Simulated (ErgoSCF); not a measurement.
**C2H2F2 (vinylidene fluoride) at UHF/3-21G**

Aim: a single-point energy of C2H2F2 (vinylidene fluoride). 

Program for the calculation: ErgoSCF 3.8.

5 further runs of the same task are left out: 2 that didn't finish, 3 set aside as unsound or not needed.

**Experimental background.**

From NIST CCCBDB, for the gas: dipole moment 1.38 D.

The results are compared with them further down.

## 1. The molecule

C2H2F2: 6 atoms, total charge 0, spin state singlet. SMILES: `C=C(F)F`. Geometry: relaxed at PBE0-D4/def2-TZVP.

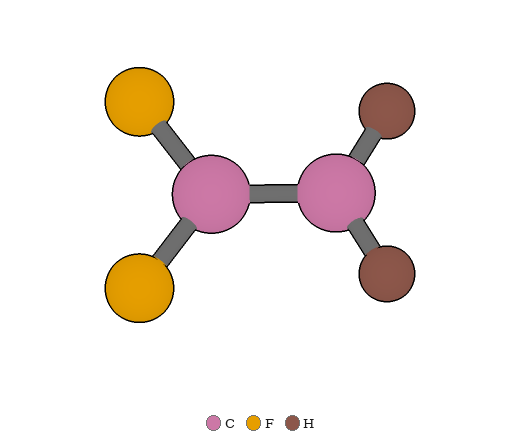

The structure, seen from a chosen angle (carbon pink, fluorine amber, hydrogen brown).

## 2. The energy at UHF/3-21G

Contents of geom.xyz:

```xyz
6
C2H2F2
C     -0.115900     0.471000    -0.544400
C      0.105000    -0.394600     0.420100
F     -0.454900    -0.363600     1.607600
F      0.919200    -1.422100     0.343000
H      0.394200     0.360600    -1.488400
H     -0.805600     1.284800    -0.384200
```

Run with:

```console
$ ergo -m geom.xyz -e 'set_nthreads(1)' -e 'basis = "3-21G"' -e 'use_6_d_functions = 1' -e 'scf.force_unrestricted = 1' -e 'scf.use_diagonalization = 1' -e 'scf.output_mulliken_pop = 1' -e 'tmpdir = "."' -e 'scf.max_number_of_iterations = 100' -e 'scf.starting_guess_disturbance = 0.05' -e 'run "HF"'
```

The program printed:

```text
[...]
INMA  use_6_d_functions := 1
[...]
INSC Energy   1 =       -172.44697812431
[...]
INDE E_LUMO =          0.18667581792
[...]
INSC Energy  22 =       -274.24600308530  ( diff     -0.000000000000909 )
[...]
RESC CONVERGED after  22 iterations.
RESC FINAL ENERGY:       -274.24600308530
RESC FINAL <S2> =          0.00000000000
[...]
INSC SCF: dipole_moment_x [atomic units] =      -0.10841668
INSC SCF: dipole_moment_y [atomic units] =       0.42471828
INSC SCF: dipole_moment_z [atomic units] =      -0.47329683
[...]
```

It took 5.1 s on 1 thread of Intel Xeon Platinum 8259CL at 2.50GHz (Skylake/Cascade Lake), shared host; peak memory 0.27 GiB.

## 3. What came out

At UHF/3-21G:

| quantity | value |
| --- | --- |
| total energy | -274.24600 Eh |
| dipole moment | 1.64 D |

In words: Mulliken charges run from -0.56 on C1 to +0.81 on C2; they depend strongly on the basis. The measured dipole moment is 1.38 D (NIST CCCBDB); the computed value is 0.26 D (19 %) too high.
